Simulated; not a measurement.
# Counting the atoms in a cell of LaPd₃

LaPd₃ in the cubic space group Pm3̄m, with a = 4.201 Å. This is the relaxed structure, by r²SCAN.

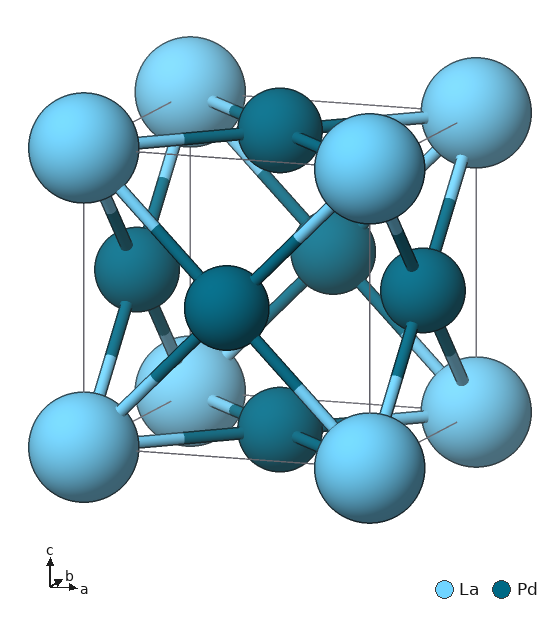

An atom on a face belongs half to this cell, one on an edge a quarter and one at a corner an eighth, since the neighbouring cells share it. That gives:

| element | place | drawn | share of each | atoms |
| --- | --- | --- | --- | --- |
| La | at a corner | 8 | 1/8 | 1 |
| Pd | on a face | 6 | 1/2 | 3 |

So the cell holds 1 La and 3 Pd, which is one formula unit of LaPd₃.

Its volume is 74.16 Å³ and the atoms in it weigh 458.17 u, so the density is 458.17 × 1.6605 / 74.16 = 10.26 g/cm³.

The structure is taken as given: this run doesn't tell whether it is the form that the compound takes at room conditions.

Cost of the run (cell relaxation, r2SCAN, LaPd3, 4 atoms, k-mesh 9×9×9, cutoff 500 eV): 38 s of wall time on 1 thread of Intel Xeon Platinum 8259CL at 2.50GHz (Skylake/Cascade Lake), shared host.
